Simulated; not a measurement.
## CrAuS₂: geometry relaxation (part 1 of 2)

System: CrAuS₂ (4 atoms in the cell).
Method: DFT LDA, scalar-relativistic, plane waves, PAW, spin-polarised.

The structure derives from a Materials Project entry. Figures and captions count atoms from 1; the log counts them from 0 in places.

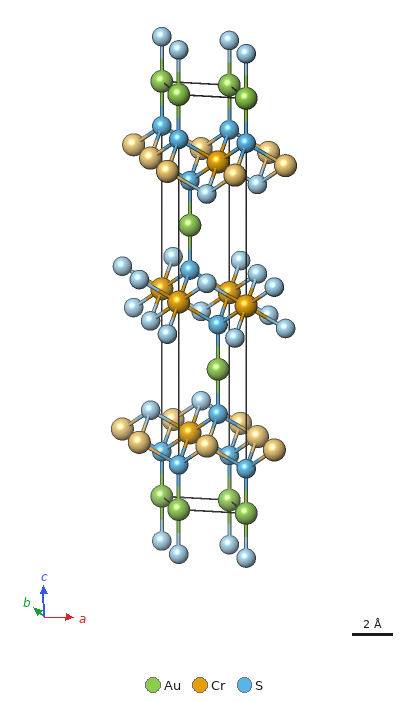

Figure 1. The structure as given in the input (ball-and-stick view of the cell 3 times as large as that of the calculation, set on its symmetry axes, seen slightly off an axis; neighbours outside the cell are drawn fainter). An atom can appear more than once, as a periodic image. Near neighbours in the periodic cell (some may lie outside the picture): Au has 2 S at 2.30 Å; Cr has 6 S at 2.40 Å; S has 1 Au at 2.30 Å and 3 Cr at 2.40 Å.

Input
```yaml
crystal:
  lattice:
    - [1.7706211382, 1.0222685908, 7.1080342139]
    - [-1.7706211382, 1.0222685908, 7.1080342139]
    - [0.0, -2.0445371815, 7.1080342139]
  atoms:
    - { symbol: Au, position: [0.0, 0.0, 0.0] }
    - { symbol: Cr, position: [0.5, 0.5, 0.5], spin: 2.9 }
    - { symbol: S, position: [0.89231846, 0.89231846, 0.89231846] }
    - { symbol: S, position: [0.10768154, 0.10768154, 0.10768154] }
basis:
  ecutwfc: 420
  ecutrho_ratio: 4
kpoints:
  mp_grid: { grid: [12, 12, 12] }
hamiltonian:
  xc: lda
scf:
  occupations: { method: gaussian, width: 0.05 }
  lower_state_search: "off"
output:
  forces: true
  stress: true
  eigenvalues: true
  populations: true
magnetization:
  spin_polarized: true
relax:
  f_tol: 0.02
  max_steps: 40
  cell: { stress_tol: 0.2, fix: [volume] }
checkpoint:
  read: start.run
  write: ck
  compress: false
  write_wavefunctions: false
  write_every: 100000
```

Command:
```bash
dft run input.yaml --threads 4 --pin off --max-ram 9216MiB --backend cpu --events-out ev --progress --plain --runs-dir out
```

Log
```
Warning: checkpoint.read: spin seed differs: saved cc94450a3843…, current d65e47fee12e…; the loaded state replaces the seed-built initial guess (but the starting_ns of a DFT+U solve that opens without the state's occupation matrices), so the run may converge into the producing seed's basin, or, where the symmetry group that follows from this deck's starting moments and starting_ns does not hold the saved magnetisation, lose that magnetisation at its first build. Where atoms have moved since the state was saved, this difference can also decide whether moments are moved with them. A self-consistent run of this deck without the state starts from its starting moments and, under a DFT+U term, its starting_ns
basis.fft_grid_basis auto: the FFT boxes are laid along the combinations [[1, 0, -1], [0, 1, -1], [0, 0, 1]] of the cell's own vectors, 3.541, 3.541 and 7.396 Å long. The dense box has 24×24×50 points. Along the cell's own vectors, as sized, it would have 50×50×50, 4.34 times as many. Of the 12 symmetry operations that the crystal satisfies within crystal.symmetry.tolerance (time reversal apart; of a slab, those that keep its plane) the dense box along the cell's own vectors carries 12, and the one as laid loses 8 of those. basis.fft_grid_basis: typed keeps the cell's own vectors: state it where this run's energies or levels are differenced outside the engine with another run's, or held beside a run that keeps those vectors.
Engine: dft, aarch64-unknown-linux-gnu
Pseudopotentials: kind: paw
Pseudopotential: Au, paw, valence charge 19, recommended cutoff 420 eV (normal), Au.paw
Pseudopotential: Cr, paw, valence charge 14, recommended cutoff 420 eV (normal), Cr.paw
Pseudopotential: S, paw, valence charge 6, recommended cutoff 420 eV (normal), S.paw
Functional definition: SPW92
  exchange = slater_x
  correlation = pw_c
Crystal: 4 atoms, lattice volume = 77.195 Å³
Basis set: ecut = 420 eV, 1487 PW (Γ), FFT grids on a1−a3, a2−a3, a3
Bands: 29, of which v1, the nominal top of the filled ones, is band 23 counted from 1 (22 counted from 0)
Symmetry: 12 space group operations
Space group: R-3m (ITA 166), of the structure as read, at distance tolerance 4.3e-5 Å
Magnetic group: BNS 166.97 (UNI 1327), of the structure as read, at distance tolerance 4.3e-5 Å
k-points: 189 of 1728
Non-local potential: Au, projectors of the file, l = 0: 3, l = 1: 2, l = 2: 2, l = 3: 1
Non-local potential: Cr, projectors of the file, l = 0: 3, l = 1: 2, l = 2: 3, l = 3: 1
Non-local potential: S, projectors of the file, l = 0: 2, l = 1: 2, l = 2: 2
PAW form: soft (Blöchl's): semilocal exchange-correlation on the pseudo side does not see the compensation charge
PAW frozen core: Au, regenerated for the run's functional, and the local potential with it (the file was generated under x = pbe(κ = 0.804, μ = 0.2195149727645171), c = pbe(β = 0.06672455060314922))
PAW frozen core: Cr, regenerated for the run's functional, and the local potential with it (the file was generated under x = pbe(κ = 0.804, μ = 0.2195149727645171), c = pbe(β = 0.06672455060314922))
PAW frozen core: S, regenerated for the run's functional, and the local potential with it (the file was generated under x = pbe(κ = 0.804, μ = 0.2195149727645171), c = pbe(β = 0.06672455060314922))
PAW one-centre angular grid: Au, 590 points (default); XC on 64 Gauss nodes
PAW one-centre angular grid: Cr, 590 points (default); XC on 64 Gauss nodes
PAW one-centre angular grid: S, 110 points (default); XC on 64 Gauss nodes
Initial density: read from a saved state, or passed on in memory by an earlier SCF of this step, an earlier step, the calling program or the single point that the run made first
Stability of the state it starts from, as read at its close in the collinear treatment: not read negative (Ritz values of 1 − χ₀K, real part plus size of imaginary part, from 0.98 to 1.1, by its mixing steps under the symmetry group of the SCF that read it); its run was given moments
Starting moments: Σ|m| = 2.9 μB on 1 of 4 sites; this step starts from the density that it was given
Initial wavefunctions: pseudopotential atomic-orbital guess
Functional: x = slater, c = lda
iter 1 solved again at ethr=1.88e-7 eV; its pass at ethr=3.10e-3 eV (dr2=8.48e-5 eV) is discarded
SCF iter   1: F=—  HF=-17928.650878 eV  |F-HF|=—  |Δ(HF+E_count)|=         —  Δρ=2.29e-6 (↑2.29e-6 ↓1.31e-6)  dr2=1.33e-8  dr2_m=1.97e-10  M=3.000 μB ∫|m|=3.214 μB  β_m=0.30  ethr=1.88e-7  ⟨swp⟩=3.0  Hψ=72649  notcnv=0
eigensolver tolerance schedule: the retry pair's looser diagonalisation over-reported the residual by 6383.17 of it (diagonalisation noise at 0.63 of the residual, at the tolerance the schedule requests for it); recorded, not acted on — ethr = c·dr2/N_el stays at c = 1.0e-1
preconditioner: auto → Resta (q_TF=auto, 2.494 Å⁻¹)  ε∞=9.1  [insulator: Δε(μ)=0.304 eV  Ē_g=7.994 eV  σ=0.050 eV  W_gap=1.00  n_scr=22 (ndim 8)  ℏωp=22.8 eV  f_vac=0.005  D(μ)=0.00/eV (n_scr^D=0)  ε∞_Penn≈9.1]
spin=Collinear: Resta preconditioning applied to the charge; magnetization (m = ρ↑ − ρ↓) channel mixes plain (no charge-response kernel on spin).
SCF iter   2: F=-17928.650878 eV  HF=-17928.650878 eV  |F-HF|=1.24e-10  |Δ(HF+E_count)|=   4.22e-8  Δρ=3.93e-7 (↑3.93e-7 ↓3.11e-7)  dr2=4.73e-10  dr2_m=4.83e-12  M=3.000 μB ∫|m|=3.214 μB  ethr=2.95e-11  ⟨swp⟩=6.1  Hψ=41678  notcnv=0
SCF 1 converged in 2 iterations: F = -17928.650878 eV  dr2 = 4.73e-10
  greatest PAW one-centre occupation: 1.002 electrons in one spin orbital (limit 2), on the Au atom at site 0 (counted from 0), in its partial waves of l = 0
relax step   1: F+E_penalty+E_count = -17928.65087756 eV  Δ(F+E_penalty+E_count) = +0.000e0 eV  max|allowed force component| = 2.895e-1 eV/Å  Δτ_max = 0.0000 Å  P = -6.886 GPa  Ω = 77.195 Å³  fix = [volume]  reactions: volume -6.886 GPa  (2 SCF iters, dr2 threshold 1.00e-7 eV, accepted)
Basis set: ecut = 420 eV, 1493 PW (Γ), FFT grids on a1−a3, a2−a3, a3
Initial density: handed on by an earlier stage of this run
Initial wavefunctions: those handed on with the density
iter 1 solved again at ethr=5.08e-6 eV; its pass at ethr=3.10e-3 eV (dr2=2.29e-3 eV) is discarded
SCF iter   1: F=—  HF=-17928.660321 eV  |F-HF|=—  |Δ(HF+E_count)|=         —  Δρ=1.40e-3 (↑1.40e-3 ↓1.24e-3)  dr2=2.44e-3  dr2_m=3.04e-4  M=3.000 μB ∫|m|=3.216 μB  β_m=0.30  ethr=5.08e-6  ⟨swp⟩=2.1  Hψ=58900  notcnv=0
preconditioner: auto → Resta (q_TF=auto, 2.494 Å⁻¹)  ε∞=9.1  [insulator: Δε(μ)=0.433 eV  Ē_g=8.015 eV  σ=0.050 eV  W_gap=1.00  n_scr=22 (ndim 8)  ℏωp=22.8 eV  f_vac=0.007  D(μ)=0.00/eV (n_scr^D=0)  ε∞_Penn≈9.1]
spin=Collinear: Resta preconditioning applied to the charge; magnetization (m = ρ↑ − ρ↓) channel mixes plain (no charge-response kernel on spin).
SCF iter   2: F=—  HF=-17928.660201 eV  |F-HF|=—  |Δ(HF+E_count)|=   1.20e-4  Δρ=1.04e-3 (↑1.04e-3 ↓8.64e-4)  dr2=1.14e-3  dr2_m=1.85e-4  M=3.000 μB ∫|m|=3.215 μB  β_m=0.59  ethr=5.08e-6  ⟨swp⟩=1.0  Hψ=10962  notcnv=0
SCF iter   3: F=—  HF=-17928.660287 eV  |F-HF|=—  |Δ(HF+E_count)|=   8.63e-5  Δρ=6.67e-4 (↑6.67e-4 ↓4.65e-4)  dr2=1.05e-3  dr2_m=1.83e-5  M=3.000 μB ∫|m|=3.216 μB  β_m=0.49  ethr=2.53e-6  ⟨swp⟩=2.3  Hψ=17745  notcnv=0
SCF iter   4: F=—  HF=-17928.660138 eV  |F-HF|=—  |Δ(HF+E_count)|=   1.49e-4  Δρ=9.53e-5 (↑9.53e-5 ↓8.99e-5)  dr2=3.17e-5  dr2_m=8.65e-7  M=3.000 μB ∫|m|=3.215 μB  β_m=0.59  ethr=2.33e-6  ⟨swp⟩=1.5  Hψ=11674  notcnv=0
SCF iter   5: F=—  HF=-17928.660134 eV  |F-HF|=—  |Δ(HF+E_count)|=   4.05e-6  Δρ=4.13e-5 (↑4.13e-5 ↓3.60e-5)  dr2=6.04e-6  dr2_m=9.74e-8  M=3.000 μB ∫|m|=3.215 μB  β_m=0.79  ethr=7.04e-8  ⟨swp⟩=1.7  Hψ=13072  notcnv=0
SCF iter   6: F=-17928.660133 eV  HF=-17928.660134 eV  |F-HF|=4.57e-8  |Δ(HF+E_count)|=   7.15e-7  Δρ=7.63e-6 (↑7.63e-6 ↓6.99e-6)  dr2=1.96e-7  dr2_m=5.18e-9  M=3.000 μB ∫|m|=3.215 μB  ethr=8.89e-10  ⟨swp⟩=2.9  Hψ=37953  notcnv=0
SCF 2 converged in 6 iterations: F = -17928.660133 eV  dr2 = 1.96e-7
relax step   2: F+E_penalty+E_count = -17928.66013346 eV  Δ(F+E_penalty+E_count) = -9.256e-3 eV  max|allowed force component| = 4.761e-2 eV/Å  Δτ_max = 0.0289 Å  P = -5.966 GPa  Ω = 77.195 Å³  energy of the carried Pulay correction = +6.991e-18 eV  fix = [volume]  reactions: volume -5.966 GPa  (6 SCF iters, dr2 threshold 4.00e-7 eV, accepted)
iter 1 solved again at ethr=2.75e-7 eV; its pass at ethr=3.10e-3 eV (dr2=1.24e-4 eV) is discarded
SCF iter   1: F=—  HF=-17928.660683 eV  |F-HF|=—  |Δ(HF+E_count)|=         —  Δρ=2.66e-4 (↑2.66e-4 ↓2.29e-4)  dr2=7.77e-5  dr2_m=1.13e-5  M=3.000 μB ∫|m|=3.214 μB  β_m=0.30  ethr=2.75e-7  ⟨swp⟩=2.6  Hψ=52693  notcnv=0
preconditioner: auto → Resta (q_TF=auto, 2.494 Å⁻¹)  ε∞=9.1  [insulator: Δε(μ)=0.424 eV  Ē_g=8.006 eV  σ=0.050 eV  W_gap=1.00  n_scr=22 (ndim 8)  ℏωp=22.8 eV  f_vac=0.006  D(μ)=0.00/eV (n_scr^D=0)  ε∞_Penn≈9.1]
spin=Collinear: Resta preconditioning applied to the charge; magnetization (m = ρ↑ − ρ↓) channel mixes plain (no charge-response kernel on spin).
SCF iter   2: F=—  HF=-17928.660680 eV  |F-HF|=—  |Δ(HF+E_count)|=   2.44e-6  Δρ=1.96e-4 (↑1.96e-4 ↓1.61e-4)  dr2=3.74e-5  dr2_m=6.61e-6  M=3.000 μB ∫|m|=3.214 μB  β_m=0.59  ethr=1.73e-7  ⟨swp⟩=1.0  Hψ=10974  notcnv=0
SCF iter   3: F=—  HF=-17928.660686 eV  |F-HF|=—  |Δ(HF+E_count)|=   5.46e-6  Δρ=1.39e-4 (↑1.39e-4 ↓8.88e-5)  dr2=4.17e-5  dr2_m=8.76e-7  M=3.000 μB ∫|m|=3.214 μB  β_m=0.48  ethr=8.32e-8  ⟨swp⟩=2.0  Hψ=17341  notcnv=0
SCF iter   4: F=—  HF=-17928.660680 eV  |F-HF|=—  |Δ(HF+E_count)|=   5.95e-6  Δρ=1.51e-5 (↑1.32e-5 ↓1.51e-5)  dr2=7.53e-7  dr2_m=1.96e-8  M=3.000 μB ∫|m|=3.214 μB  β_m=0.58  ethr=8.32e-8  ⟨swp⟩=1.5  Hψ=11713  notcnv=0
SCF iter   5: F=-17928.660680 eV  HF=-17928.660680 eV  |F-HF|=1.07e-7  |Δ(HF+E_count)|=   6.75e-8  Δρ=8.89e-6 (↑8.89e-6 ↓7.46e-6)  dr2=2.32e-7  dr2_m=4.87e-9  M=3.000 μB ∫|m|=3.214 μB  ethr=5.28e-10  ⟨swp⟩=4.7  Hψ=38833  notcnv=0
SCF 3 converged in 5 iterations: F = -17928.660680 eV  dr2 = 2.32e-7
relax step   3: F+E_penalty+E_count = -17928.66067967 eV  Δ(F+E_penalty+E_count) = -5.462e-4 eV  max|allowed force component| = 4.611e-3 eV/Å  Δτ_max = 0.0051 Å  P = -6.161 GPa  Ω = 77.195 Å³  energy of the carried Pulay correction = +1.398e-17 eV  fix = [volume]  reactions: volume -6.161 GPa  (5 SCF iters, dr2 threshold 2.38e-7 eV, accepted)
Initial wavefunctions: pseudopotential atomic-orbital guess (no wavefunctions were taken with the density)
iter 1 solved again at ethr=1.79e-7 eV; its pass at ethr=3.10e-3 eV (dr2=8.04e-5 eV) is discarded
SCF iter   1: F=—  HF=-17928.660681 eV  |F-HF|=—  |Δ(HF+E_count)|=         —  Δρ=4.46e-5 (↑4.46e-5 ↓3.07e-5)  dr2=3.45e-7  dr2_m=7.61e-8  M=3.000 μB ∫|m|=3.214 μB  β_m=0.30  ethr=1.79e-7  ⟨swp⟩=3.0  Hψ=73108  notcnv=0
preconditioner: auto → Resta (q_TF=auto, 2.494 Å⁻¹)  ε∞=9.1  [insulator: Δε(μ)=0.423 eV  Ē_g=8.007 eV  σ=0.050 eV  W_gap=1.00  n_scr=22 (ndim 8)  ℏωp=22.8 eV  f_vac=0.006  D(μ)=0.00/eV (n_scr^D=0)  ε∞_Penn≈9.1]
spin=Collinear: Resta preconditioning applied to the charge; magnetization (m = ρ↑ − ρ↓) channel mixes plain (no charge-response kernel on spin).
SCF iter   2: F=—  HF=-17928.660683 eV  |F-HF|=—  |Δ(HF+E_count)|=   2.09e-6  Δρ=3.13e-5 (↑3.13e-5 ↓2.17e-5)  dr2=1.59e-7  dr2_m=3.70e-8  M=3.000 μB ∫|m|=3.214 μB  β_m=0.52  ethr=7.66e-10  ⟨swp⟩=2.0  Hψ=14180  notcnv=0
SCF iter   3: F=—  HF=-17928.660684 eV  |F-HF|=—  |Δ(HF+E_count)|=   1.61e-6  Δρ=1.18e-5 (↑1.18e-5 ↓7.89e-6)  dr2=1.19e-7  dr2_m=5.24e-9  M=3.000 μB ∫|m|=3.214 μB  β_m=0.50  ethr=3.53e-10  ⟨swp⟩=1.5  Hψ=11733  notcnv=0
SCF iter   4: F=—  HF=-17928.660684 eV  |F-HF|=—  |Δ(HF+E_count)|=   1.68e-7  Δρ=2.35e-6 (↑2.35e-6 ↓1.71e-6)  dr2=7.83e-9  dr2_m=2.74e-10  M=3.000 μB ∫|m|=3.214 μB  β_m=0.75  ethr=2.63e-10  ⟨swp⟩=1.5  Hψ=11476  notcnv=0
SCF iter   5: F=—  HF=-17928.660684 eV  |F-HF|=—  |Δ(HF+E_count)|=   6.32e-9  Δρ=6.70e-7 (↑6.70e-7 ↓5.49e-7)  dr2=8.76e-10  dr2_m=1.14e-11  M=3.000 μB ∫|m|=3.214 μB  β_m=0.74  ethr=1.74e-11  ⟨swp⟩=2.0  Hψ=15699  notcnv=0
SCF iter   6: F=-17928.660684 eV  HF=-17928.660684 eV  |F-HF|=1.46e-11  |Δ(HF+E_count)|=  4.29e-10  Δρ=1.74e-7 (↑1.74e-7 ↓1.12e-7)  dr2=3.96e-11  dr2_m=3.21e-12  M=3.000 μB ∫|m|=3.214 μB  ethr=1.42e-12  ⟨swp⟩=4.0  Hψ=31841  notcnv=0
SCF 4 converged in 6 iterations: F = -17928.660684 eV  dr2 = 3.96e-11
relax step   4: F+E_penalty+E_count = -17928.66068441 eV  Δ(F+E_penalty+E_count) = -4.733e-6 eV  max|allowed force component| = 4.572e-3 eV/Å  Δτ_max = 0.0000 Å  P = -6.160 GPa  Ω = 77.195 Å³  fix = [volume]  reactions: volume -6.160 GPa  stress off target by 3.69e-2 GPa on what of the cell is left free  SCF on the basis re-selected at this cell (its energy is not comparable with the rows above)  (6 SCF iters)
```

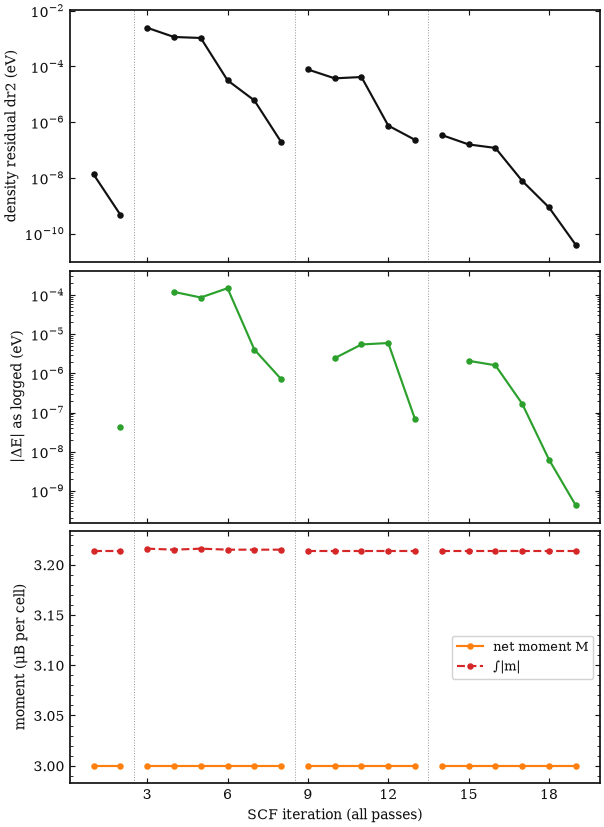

Figure 2. Convergence of the self-consistent field: density residual dr2, size of the energy change and magnetic moment against the SCF iteration. The dotted lines part the SCF passes of the relaxation: geometry steps, rejected trials and re-solves on a re-selected basis. The passes take 2, 6, 5 and 6 iterations. The net moment stays at 3.0 μB per cell.

Time and hardware: a run of the LDA fixed-volume relaxation behind this (4 atoms in its input) needed 34 s of wall time on 4 threads of Arm Neoverse V2, with a peak memory of 0.84 GiB. The host was shared, so the time is rough. The program was a development build.
